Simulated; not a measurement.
# Band structure of TiS

A single layer of TiS with a square cell, 3.4 Å from its lowest to its highest nuclei, a = 3.302 Å in the plane. The plot shows bands calculated with the PBE functional (a plane-wave cutoff of 420 eV and 8 × 8 × 1 k-points). Dots are the computed points. Zero is the Fermi level.

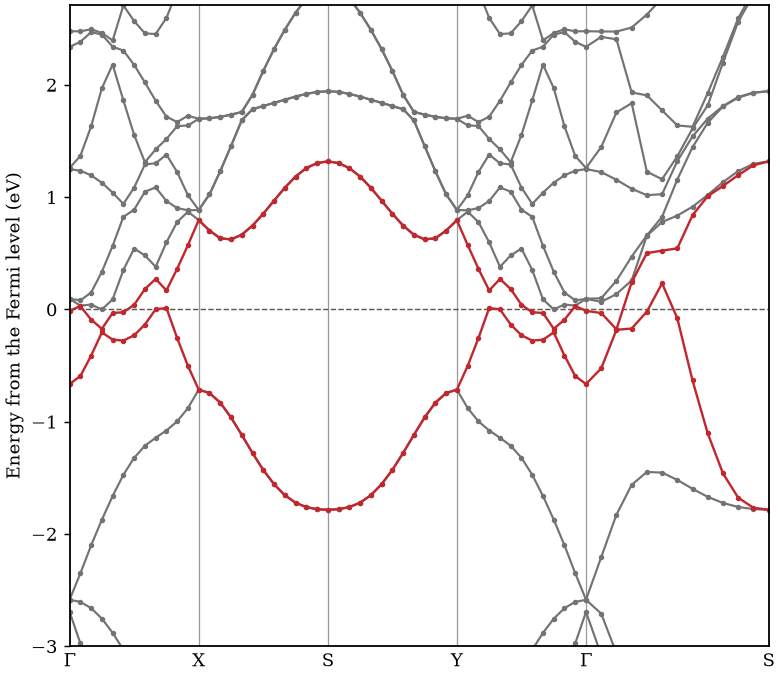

There is no gap: two bands pass through the Fermi level on the path. The lowest of them runs from −1.78 eV at S to 0.23 eV between Γ and S (about 42 % of the way from Γ). Another, higher up, runs from −0.18 eV between Γ and S (about 17 % of the way from Γ) to 1.32 eV at S.

Run time: 3.8 s on 4 threads of Arm Neoverse V2, shared host (SCF and bands, PBE, TiS, 4 atoms, k-mesh 8×8×1, cutoff 420 eV).
